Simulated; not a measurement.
# The two refractive indices of MoS₂

MoS₂ (space group P6₃/mmc, No. 194); a = 3.169 Å and c = 12.324 Å. The program computed the response with PBEsol and spin–orbit coupling, from independent transitions between the bands, on a mesh of 12 × 12 × 3 k-points with the bands interpolated in between.

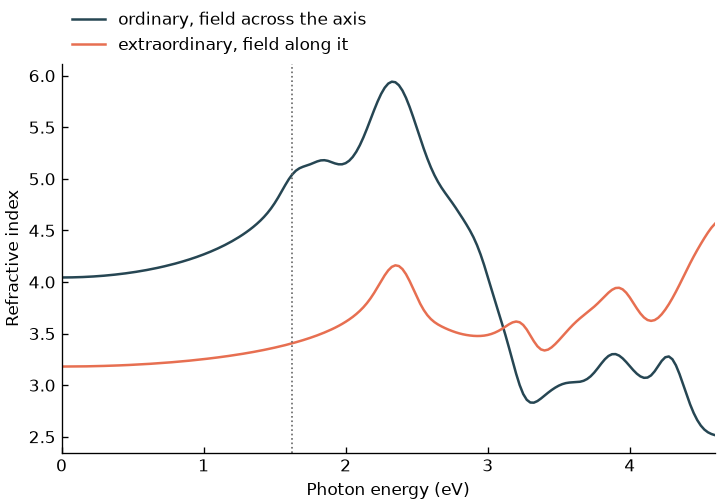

| photon energy (eV) | ordinary | extraordinary | difference |
| --- | --- | --- | --- |
| 0 | 4.044 | 3.181 | −0.863 |
| 1 | 4.267 | 3.252 | −1.015 |

In this calculation the crystal is optically negative below the gap: light polarised along the optic axis sees the lower index, and the difference far below the gap is −0.863. At 1.5 eV, just below the smallest vertical gap of 1.62 eV, it is −1.400. The dotted line marks that gap. The run leaves out local fields, which act differently on the two directions, so the difference may come out otherwise with them.

The smallest gap of all, 0.84 eV, is indirect; the weak absorption that sets in there needs phonons and is missing here. PBEsol as a rule gives too small a gap, and with it too large a refractive index.

Cost of the run (SCF, optical response and bands, PBEsol, spin-orbit, MoS2, 6 atoms, k-mesh 8×8×2, cutoff 420 eV, dense mesh 12×12×3): 11 min of wall time on 4 threads of Arm Neoverse V1, shared host.
